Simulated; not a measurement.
# AlGaPH (singlet): one geometry, many settings at a displaced geometry (v2)

Aim: run AlGaPH (singlet) at one geometry under a spread of methods and options, and see what each costs and gives.

Program: an electronic-structure code, Gaussian basis. Level of theory: the settings change from run to run. These are calculated values, not measurements.

19 further runs of the same task are left out: 3 for a known fault of the program, 7 that didn't finish, 9 set aside as unsound or not needed. Runs told in other sessions of the task aren't counted.

### Step 1. The system

The geometry is a PBE0/def2-TZVP stationary point (not a proven minimum) with its atoms shifted at random (size 0.100 Å). No spin-orbit coupling is included. The filled d shell of Ga may be among the frozen orbitals whatever the setting's name suggests.

4 atoms, charge 0, spin multiplicity 1.

Atoms are counted from 1 here; the program's logs count them from 0.

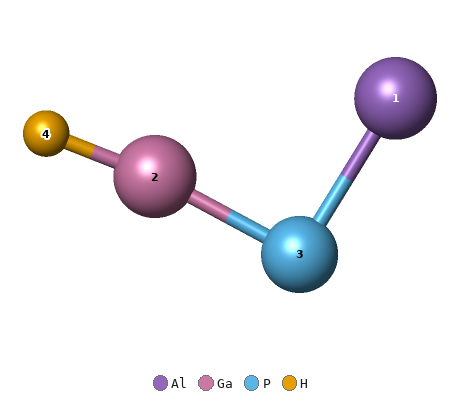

The geometry (aluminium purple, gallium pink, phosphorus blue, hydrogen amber); atoms are numbered from 1 in the order of the file.

Coordinates:

```mol
AlGaHP
  3D, bonds by distance, orders not assigned

  4  3  0  0  0  0  0  0  0  0999 V2000
    0.1106    0.6724   -2.1717 Al  0  0
   -0.0543    0.2142    1.0713 Ga  0  0
    0.0224   -1.1006   -0.5963 P   0  0
    0.1055    1.0085    2.3529 H   0  0
  1  3  8  0
  2  3  8  0
  2  4  8  0
M  END
```

### Step 2. BCCD(T) on RHF/STO-3G

in.yaml

```yaml
crystal:
  periodic: [false, false, false]
  atoms:
    - {symbol: Al, position_ang: [0.110612, 0.672397, -2.171706]}
    - {symbol: Ga, position_ang: [-0.054262, 0.214160, 1.071306]}
    - {symbol: P, position_ang: [0.022358, -1.100629, -0.596322]}
    - {symbol: H, position_ang: [0.105467, 1.008465, 2.352949]}
basis:
  gaussian: {orbitals: STO-3G}
magnetization: {spin_polarized: false}
correlation: {method: bccd_t, electrons: outside_noble_gas}
scf: {lower_state_search: off}
```

The run is started by

```sh
> dft run in.yaml --threads 1 --pin off --events-out ev --progress --plain --max-ram 2393MiB
```

What it wrote:

```text
Functional definition: HF
  name "HF"
  cite "Fock, Z. Phys. 61, 126 (1930) doi:10.1007/BF01340294"
  parent pbe
  exchange = exact_x
  correlation = 0
these checks for a lower state are left out or cut short: stability, starts, cluster_reference, orbital_swaps, neighbouring_geometries, increment
381 factors; integrals over basis functions are off by at most 1.1e-4 eV
mean field evaluation 1: about -67409.2281 eV, gradient 2.2e1 eV
mean field evaluation 2: about -67409.2460 eV, gradient 2.2e1 eV
mean field evaluation 4: about -67411.6110 eV, gradient 3.6e0 eV
mean field evaluation 8: about -67411.6866 eV, gradient 1.0e-2 eV
mean field -67411.68576954 eV, -2477.3337587488 hartree, gradient 8.4e-6 eV, S^2 0.000000; 0 other end points of the search recorded, 0 dependent functions left out
24 core orbitals not correlated, not the lowest: weight in the atoms' cores, before any rotation towards them, 0.593 or more for the frozen orbitals, at most 0.352 for the correlated occupied ones
reference -67411.68576954 eV, -2477.3337587488 hartree; 6, 6 occupied and 7, 7 virtual orbitals, 381 factors
second order -3.25510609 eV of doubles, -0.00000000 eV of singles
cycle   1  -3.36162825 eV  change   -1.1e-1 eV  update   1.4e-1
cycle   2  -3.63741422 eV  change   -2.8e-1 eV  update   7.1e-2
cycle   3  -3.81500602 eV  change   -1.8e-1 eV  update   3.5e-2
cycle   4  -3.82897312 eV  change   -1.4e-2 eV  update   1.1e-2
cycle   5  -3.83479021 eV  change   -5.8e-3 eV  update   5.0e-3
cycle   6  -3.83414067 eV  change    6.5e-4 eV  update   1.5e-3
cycle   7  -3.83349807 eV  change    6.4e-4 eV  update   6.3e-4
cycle   8  -3.83306684 eV  change    4.3e-4 eV  update   3.3e-4
cycle   9  -3.83292695 eV  change    1.4e-4 eV  update   1.1e-4
cycle  10  -3.83285827 eV  change    6.9e-5 eV  update   2.9e-5
cycle  11  -3.83285782 eV  change    4.5e-7 eV  update   9.9e-6
perturbative correction -0.18089787 eV, -0.0066478741 hartree
Total energy: -67415.69952523 eV, -2477.4812615499 hartree
Checks for a lower state left out: stability, starts, cluster_reference, orbital_swaps, neighbouring_geometries, increment
```

Run time: 0.3 s. Hardware: 1 thread of Arm Neoverse V1, shared host.

From the report: correlation -4.0138 eV; largest double amplitude 0.18.

### Step 3. CISDT/STO-3G

in.yaml: that of step 2 with these lines changed.

```diff
@@ -9,4 +9,3 @@
   gaussian: {orbitals: STO-3G}
-magnetization: {spin_polarized: false}
-correlation: {method: bccd_t, electrons: outside_noble_gas}
-scf: {lower_state_search: off}
+correlation: {active_space: {ras: {orbitals: [6, 0, 7], electrons: 12, max_holes: 3, max_particles: 3}, fixed_orbitals: true}}
+output: {forces: true}
```

Same command.

What it wrote:

```text
Functional definition: HF
  name "HF"
  cite "Fock, Z. Phys. 61, 126 (1930) doi:10.1007/BF01340294"
  parent pbe
  exchange = exact_x
  correlation = 0
381 factors; integrals over basis functions are off by at most 1.1e-4 eV
mean field evaluation 1: about -67409.2281 eV, gradient 2.2e1 eV
mean field evaluation 2: about -67409.2460 eV, gradient 2.2e1 eV
mean field evaluation 4: about -67411.6110 eV, gradient 3.6e0 eV
mean field evaluation 8: about -67411.6866 eV, gradient 1.0e-2 eV
mean field evaluation 16: about -67407.3249 eV, gradient 9.5e0 eV
mean field -67411.68576954 eV, -2477.3337587488 hartree, gradient 8.4e-6 eV, S^2 0.000000; 1 other end points of the search recorded, 0 dependent functions left out
reference -67411.68576954 eV, -2477.3337587488 hartree; 30, 30 occupied and 7, 7 virtual orbitals, 381 factors
state -67415.30570079 eV, -2477.4667887684 hartree
the calculation of the forces begins
Total energy: -67415.30570079 eV, -2477.4667887684 hartree
Atom 0 at     0.110612     0.672397    -2.171706 Å, force    -0.144747    -0.330505     0.994885 eV/Å
Atom 1 at    -0.054262     0.214160     1.071306 Å, force    -0.056930     1.160754    -2.463590 eV/Å
Atom 2 at     0.022358    -1.100629    -0.596322 Å, force     0.194253     1.548872     2.931495 eV/Å
Atom 3 at     0.105467     1.008465     2.352949 Å, force     0.007424    -2.379121    -1.462791 eV/Å
Dipole moment:     0.106543     0.089911    -1.014957 e Å
```

Run time: 2.2 s. Hardware: 1 thread of Arm Neoverse V1, shared host.

From the report: 30,339 determinants.

### Step 4. CCSD(T) on UHF/6-31G

in.yaml: that of step 3 with these lines changed.

```diff
@@ -8,4 +8,6 @@
 basis:
-  gaussian: {orbitals: STO-3G}
-correlation: {active_space: {ras: {orbitals: [6, 0, 7], electrons: 12, max_holes: 3, max_particles: 3}, fixed_orbitals: true}}
+  gaussian: {orbitals: 6-31G}
+magnetization: {spin_polarized: true, initial_magnetization: 0}
+correlation: {method: ccsd_t, electrons: outside_noble_gas}
+scf: {lower_state_search: off}
 output: {forces: true}
```

The command is unchanged.

What it wrote:

```text
Functional definition: HF
  name "HF"
  cite "Fock, Z. Phys. 61, 126 (1930) doi:10.1007/BF01340294"
  parent pbe
  exchange = exact_x
  correlation = 0
these checks for a lower state are left out or cut short: starts, cluster_reference, orbital_swaps, neighbouring_geometries, increment
563 factors; integrals over basis functions are off by at most 6.2e-4 eV
mean field evaluation 1: about -68191.5591 eV, gradient 1.5e1 eV
mean field evaluation 2: about -68191.6021 eV, gradient 1.5e1 eV
mean field evaluation 4: about -68193.6122 eV, gradient 1.3e0 eV
mean field evaluation 8: about -68193.6378 eV, gradient 1.2e-3 eV
mean field -68193.63778953 eV, -2506.0699654574 hartree, gradient 8.8e-7 eV, S^2 0.000000; 0 other end points of the search recorded, 0 dependent functions left out
24 core orbitals not correlated: weight in the atoms' cores, before any rotation towards them, 0.989 or more for the frozen orbitals, at most 0.005 for the correlated occupied ones
reference -68193.63778953 eV, -2506.0699654574 hartree; 6, 6 occupied and 27, 27 virtual orbitals, 563 factors
second order -3.42059351 eV of doubles, -0.00000000 eV of singles
cycle   1  -3.73026973 eV  change   -3.1e-1 eV  update   1.2e-1
cycle   2  -3.98989843 eV  change   -2.6e-1 eV  update   4.4e-2
cycle   3  -4.09686101 eV  change   -1.1e-1 eV  update   2.8e-2
cycle   4  -4.09725293 eV  change   -3.9e-4 eV  update   8.6e-3
cycle   5  -4.09703958 eV  change    2.1e-4 eV  update   4.0e-3
cycle   6  -4.09722267 eV  change   -1.8e-4 eV  update   1.9e-3
cycle   7  -4.09680032 eV  change    4.2e-4 eV  update   7.5e-4
cycle   8  -4.09696031 eV  change   -1.6e-4 eV  update   2.9e-4
cycle   9  -4.09700754 eV  change   -4.7e-5 eV  update   1.0e-4
cycle  10  -4.09697504 eV  change    3.3e-5 eV  update   3.8e-5
cycle  11  -4.09698326 eV  change   -8.2e-6 eV  update   1.5e-5
cycle  12  -4.09697915 eV  change    4.1e-6 eV  update   5.5e-6
cycle  13  -4.09698121 eV  change   -2.1e-6 eV  update   2.1e-6
cycle  14  -4.09697994 eV  change    1.3e-6 eV  update   9.7e-7
cycle  15  -4.09697969 eV  change    2.5e-7 eV  update   3.6e-7
cycle  16  -4.09697974 eV  change   -4.7e-8 eV  update   1.7e-7
cycle  17  -4.09697978 eV  change   -4.5e-8 eV  update   8.1e-8
cycle  18  -4.09697979 eV  change   -4.2e-9 eV  update   4.2e-8
cycle  19  -4.09697980 eV  change   -1.3e-8 eV  update   2.9e-8
cycle  20  -4.09697980 eV  change  -8.8e-10 eV  update   2.4e-8
perturbative correction -0.19186903 eV, -0.0070510568 hartree
the calculation of the forces begins
Total energy: -68197.92663836 eV, -2506.2275777449 hartree
Atom 0 at     0.110612     0.672397    -2.171706 Å, force     0.034993     0.576999    -0.784181 eV/Å
Atom 1 at    -0.054262     0.214160     1.071306 Å, force     0.041555    -0.057289     0.137334 eV/Å
Atom 2 at     0.022358    -1.100629    -0.596322 Å, force    -0.067391    -1.025704    -0.158045 eV/Å
Atom 3 at     0.105467     1.008465     2.352949 Å, force    -0.009157     0.505993     0.804892 eV/Å
Dipole moment:    -0.015366     0.428924     0.267560 e Å
Checks for a lower state left out: starts, cluster_reference, orbital_swaps, neighbouring_geometries, increment
```

Wall time 6.5 s (1 thread of Arm Neoverse V1, shared host).

From the report: ⟨S²⟩ of the determinant 0.000 (pure singlet: 0.00); correlation -4.2888 eV; T1 0.034; largest double amplitude 0.06.

### Step 5. BCCD on RHF/6-31G*

in.yaml

```yaml
crystal:
  periodic: [false, false, false]
  atoms:
    - {symbol: Al, position_ang: [0.110612, 0.672397, -2.171706]}
    - {symbol: Ga, position_ang: [-0.054262, 0.214160, 1.071306]}
    - {symbol: P, position_ang: [0.022358, -1.100629, -0.596322]}
    - {symbol: H, position_ang: [0.105467, 1.008465, 2.352949]}
basis:
  gaussian: {orbitals: "6-31G*", fitting: {mean_field: def2-universal-jkfit}}
magnetization: {spin_polarized: false}
correlation: {method: bccd, electrons: outside_noble_gas, diis_vectors: 1}
```

The command is unchanged.

What it wrote:

```text
Functional definition: HF
  name "HF"
  cite "Fock, Z. Phys. 61, 126 (1930) doi:10.1007/BF01340294"
  parent pbe
  exchange = exact_x
  correlation = 0
540 factors; integrals over basis functions are off by at most 6.8e-2 eV
mean field evaluation 1: about -68194.0295 eV, gradient 2.1e1 eV
mean field evaluation 2: about -68195.0771 eV, gradient 1.6e1 eV
mean field evaluation 4: about -68195.9750 eV, gradient 1.2e0 eV
mean field evaluation 8: about -68194.0298 eV, gradient 2.1e1 eV
mean field evaluation 16: about -68191.2002 eV, gradient 8.4e0 eV
mean field evaluation 32: about -68189.1613 eV, gradient 7.9e-2 eV
mean field -68195.98242270 eV, -2506.1561291369 hartree, gradient 1.5e-6 eV, S^2 0.000000; 0 other end points of the search recorded, 0 dependent functions left out; unrestricted orbitals would lower it
24 core orbitals not correlated: weight in the atoms' cores, before any rotation towards them, 0.995 or more for the frozen orbitals, at most 0.002 for the correlated occupied ones
reference -68195.98242270 eV, -2506.1561291369 hartree; 6, 6 occupied and 45, 45 virtual orbitals, 540 factors
second order -5.66631200 eV of doubles, -0.00000000 eV of singles
cycle   1  -6.12214049 eV  change   -4.6e-1 eV  update   1.1e-1
cycle   2  -6.38482783 eV  change   -2.6e-1 eV  update   4.2e-2
cycle   3  -6.40935773 eV  change   -2.5e-2 eV  update   2.8e-2
cycle   4  -6.44804378 eV  change   -3.9e-2 eV  update   1.3e-2
cycle   5  -6.45875524 eV  change   -1.1e-2 eV  update   9.3e-3
cycle   6  -6.46559043 eV  change   -6.8e-3 eV  update   4.9e-3
cycle   7  -6.46633698 eV  change   -7.5e-4 eV  update   3.9e-3
cycle   8  -6.46829933 eV  change   -2.0e-3 eV  update   2.5e-3
cycle   9  -6.46857164 eV  change   -2.7e-4 eV  update   1.8e-3
cycle  10  -6.46900435 eV  change   -4.3e-4 eV  update   1.1e-3
cycle  11  -6.46887728 eV  change    1.3e-4 eV  update   8.5e-4
cycle  12  -6.46896177 eV  change   -8.4e-5 eV  update   6.0e-4
cycle  13  -6.46883467 eV  change    1.3e-4 eV  update   4.5e-4
cycle  14  -6.46891374 eV  change   -7.9e-5 eV  update   2.5e-4
cycle  15  -6.46887102 eV  change    4.3e-5 eV  update   1.9e-4
cycle  16  -6.46887029 eV  change    7.3e-7 eV  update   1.3e-4
cycle  17  -6.46882743 eV  change    4.3e-5 eV  update   1.0e-4
cycle  18  -6.46884661 eV  change   -1.9e-5 eV  update   4.9e-5
cycle  19  -6.46883730 eV  change    9.3e-6 eV  update   3.7e-5
cycle  20  -6.46883664 eV  change    6.7e-7 eV  update   2.5e-5
cycle  21  -6.46882832 eV  change    8.3e-6 eV  update   1.8e-5
cycle  22  -6.46883189 eV  change   -3.6e-6 eV  update   8.0e-6
Total energy: -68202.45125458 eV, -2506.3938543241 hartree
```

Run time: 2.8 s. Hardware: 1 thread of Arm Neoverse V1, shared host.

From the report: correlation -6.4688 eV; largest double amplitude 0.06.

### Step 6. BCCD(T) on RHF/6-31G*

in.yaml: that of step 5 with these lines changed.

```diff
@@ -8,4 +8,6 @@
 basis:
-  gaussian: {orbitals: "6-31G*", fitting: {mean_field: def2-universal-jkfit}}
+  gaussian: {orbitals: "6-31G*"}
 magnetization: {spin_polarized: false}
-correlation: {method: bccd, electrons: outside_noble_gas, diis_vectors: 1}
+hamiltonian: {pseudopotentials: {relativity: scalar}}
+correlation: {method: bccd_t, electrons: outside_noble_gas}
+output: {forces: true}
```

The command is unchanged.

What it wrote:

```text
Functional definition: HF
  name "HF"
  cite "Fock, Z. Phys. 61, 126 (1930) doi:10.1007/BF01340294"
  parent pbe
  exchange = exact_x
  correlation = 0
672 factors; integrals over basis functions are off by at most 5.5e-4 eV
mean field evaluation 1: about -68639.3220 eV, gradient 2.1e1 eV
mean field evaluation 2: about -68639.4657 eV, gradient 2.1e1 eV
mean field evaluation 4: about -68641.3734 eV, gradient 2.5e0 eV
mean field evaluation 8: about -68641.4122 eV, gradient 2.7e-1 eV
mean field evaluation 16: about -68641.4135 eV, gradient 2.7e-6 eV
mean field evaluation 32: about -68637.8778 eV, gradient 8.1e0 eV
mean field evaluation 64: about -68634.5798 eV, gradient 1.9e-3 eV
mean field -68641.41347586 eV, -2522.5254184166 hartree, gradient 2.7e-6 eV, S^2 0.000000; 0 other end points of the search recorded, 0 dependent functions left out; unrestricted orbitals would lower it
24 core orbitals not correlated: weight in the atoms' cores, before any rotation towards them, 0.995 or more for the frozen orbitals, at most 0.003 for the correlated occupied ones
reference -68641.41347586 eV, -2522.5254184166 hartree; 6, 6 occupied and 45, 45 virtual orbitals, 672 factors
second order -5.67692886 eV of doubles, -0.00000000 eV of singles
cycle   1  -6.13174174 eV  change   -4.5e-1 eV  update   1.1e-1
cycle   2  -6.39499899 eV  change   -2.6e-1 eV  update   4.2e-2
cycle   3  -6.49123133 eV  change   -9.6e-2 eV  update   2.8e-2
cycle   4  -6.48510214 eV  change    6.1e-3 eV  update   8.8e-3
cycle   5  -6.47984482 eV  change    5.3e-3 eV  update   4.5e-3
cycle   6  -6.47937887 eV  change    4.7e-4 eV  update   2.1e-3
cycle   7  -6.47871858 eV  change    6.6e-4 eV  update   8.2e-4
cycle   8  -6.47878048 eV  change   -6.2e-5 eV  update   3.9e-4
cycle   9  -6.47885196 eV  change   -7.1e-5 eV  update   1.4e-4
cycle  10  -6.47880688 eV  change    4.5e-5 eV  update   6.7e-5
cycle  11  -6.47882690 eV  change   -2.0e-5 eV  update   2.6e-5
cycle  12  -6.47882270 eV  change    4.2e-6 eV  update   1.1e-5
cycle  13  -6.47882691 eV  change   -4.2e-6 eV  update   5.5e-6
cycle  14  -6.47882914 eV  change   -2.2e-6 eV  update   2.4e-6
perturbative correction -0.38186199 eV, -0.0140331692 hartree
the calculation of the forces begins
Total energy: -68648.27416699 eV, -2522.7775441653 hartree
Relativity: scalar
Atom 0 at     0.110612     0.672397    -2.171706 Å, force    -0.016121    -0.117720     0.188486 eV/Å
Atom 1 at    -0.054262     0.214160     1.071306 Å, force     0.135420    -0.523990    -0.836982 eV/Å
Atom 2 at     0.022358    -1.100629    -0.596322 Å, force    -0.082528     0.134503    -0.097696 eV/Å
Atom 3 at     0.105467     1.008465     2.352949 Å, force    -0.036771     0.507207     0.746192 eV/Å
Dipole moment:    -0.019978     0.310542     0.328390 e Å
```

It took 7 s on 1 thread of Arm Neoverse V1, shared host.

From the report: correlation -6.8607 eV; largest double amplitude 0.06.

### Step 7. BCCD(T) on RHF/6-31G*

in.yaml: that of step 6 with these lines changed.

```diff
@@ -10,4 +10,4 @@
 magnetization: {spin_polarized: false}
-hamiltonian: {pseudopotentials: {relativity: scalar}}
 correlation: {method: bccd_t, electrons: outside_noble_gas}
+accuracy: high
 output: {forces: true}
```

Same command.

What it wrote:

```text
Functional definition: HF
  name "HF"
  cite "Fock, Z. Phys. 61, 126 (1930) doi:10.1007/BF01340294"
  parent pbe
  exchange = exact_x
  correlation = 0
1377 factors; integrals over basis functions are off by at most 4.8e-9 eV
mean field evaluation 1: about -68193.8414 eV, gradient 2.1e1 eV
mean field evaluation 2: about -68194.0134 eV, gradient 2.1e1 eV
mean field evaluation 4: about -68195.9461 eV, gradient 2.4e0 eV
mean field evaluation 8: about -68195.9863 eV, gradient 2.5e-1 eV
mean field evaluation 16: about -68195.9876 eV, gradient 1.0e-6 eV
mean field evaluation 32: about -68191.2301 eV, gradient 8.4e0 eV
mean field -68195.98756088 eV, -2506.1563179618 hartree, gradient 3.9e-8 eV, S^2 0.000000; 0 other end points of the search recorded, 0 dependent functions left out; unrestricted orbitals would lower it
24 core orbitals not correlated: weight in the atoms' cores, before any rotation towards them, 0.995 or more for the frozen orbitals, at most 0.002 for the correlated occupied ones
reference -68195.98756088 eV, -2506.1563179618 hartree; 6, 6 occupied and 45, 45 virtual orbitals, 1377 factors
second order -5.66720202 eV of doubles, -0.00000000 eV of singles
cycle   1  -6.12186227 eV  change   -4.5e-1 eV  update   1.1e-1
cycle   2  -6.38418216 eV  change   -2.6e-1 eV  update   4.2e-2
cycle   3  -6.48023950 eV  change   -9.6e-2 eV  update   2.8e-2
cycle   4  -6.47413884 eV  change    6.1e-3 eV  update   8.7e-3
cycle   5  -6.46914155 eV  change    5.0e-3 eV  update   4.4e-3
cycle   6  -6.46871366 eV  change    4.3e-4 eV  update   2.1e-3
cycle   7  -6.46807401 eV  change    6.4e-4 eV  update   8.2e-4
cycle   8  -6.46813260 eV  change   -5.9e-5 eV  update   3.8e-4
cycle   9  -6.46820045 eV  change   -6.8e-5 eV  update   1.4e-4
cycle  10  -6.46815619 eV  change    4.4e-5 eV  update   6.6e-5
cycle  11  -6.46817496 eV  change   -1.9e-5 eV  update   2.5e-5
cycle  12  -6.46817104 eV  change    3.9e-6 eV  update   1.0e-5
cycle  13  -6.46817481 eV  change   -3.8e-6 eV  update   5.3e-6
cycle  14  -6.46817718 eV  change   -2.4e-6 eV  update   2.3e-6
cycle  15  -6.46817578 eV  change    1.4e-6 eV  update   8.9e-7
cycle  16  -6.46817557 eV  change    2.1e-7 eV  update   3.5e-7
cycle  17  -6.46817537 eV  change    2.0e-7 eV  update   1.6e-7
cycle  18  -6.46817535 eV  change    1.5e-8 eV  update   8.1e-8
cycle  19  -6.46817536 eV  change   -1.0e-8 eV  update   5.5e-8
cycle  20  -6.46817536 eV  change    2.9e-9 eV  update   4.7e-8
cycle  21  -6.46817535 eV  change    7.3e-9 eV  update   3.7e-8
cycle  22  -6.46817549 eV  change   -1.4e-7 eV  update   1.8e-7
cycle  23  -6.46817551 eV  change   -1.7e-8 eV  update   6.6e-8
cycle  24  -6.46817552 eV  change   -1.2e-8 eV  update   2.7e-8
cycle  25  -6.46817552 eV  change   -3.7e-9 eV  update   1.3e-8
cycle  26  -6.46817552 eV  change   -1.5e-9 eV  update   5.6e-9
cycle  27  -6.46817552 eV  change   -1.2e-9 eV  update   3.0e-9
cycle  28  -6.46817552 eV  change  -1.9e-10 eV  update   2.0e-9
cycle  29  -6.46817552 eV  change  -2.6e-10 eV  update   1.0e-9
perturbative correction -0.38112143 eV, -0.0140059542 hartree
the calculation of the forces begins
mean field evaluation 64: about -68195.7482 eV, gradient 1.4e0 eV
Total energy: -68202.83685783 eV, -2506.4080249822 hartree
Atom 0 at     0.110612     0.672397    -2.171706 Å, force    -0.016194    -0.124826     0.190594 eV/Å
Atom 1 at    -0.054262     0.214160     1.071306 Å, force     0.116229    -0.501755    -0.824348 eV/Å
Atom 2 at     0.022358    -1.100629    -0.596322 Å, force    -0.076904     0.050328    -0.222231 eV/Å
Atom 3 at     0.105467     1.008465     2.352949 Å, force    -0.023130     0.576254     0.855985 eV/Å
Dipole moment:    -0.021914     0.310921     0.336658 e Å
```

It took 19 s on 1 thread of Arm Neoverse V1, shared host; peak memory 0.36 GiB.

From the report: correlation -6.8493 eV; largest double amplitude 0.06.

[end of part 1 of 2]
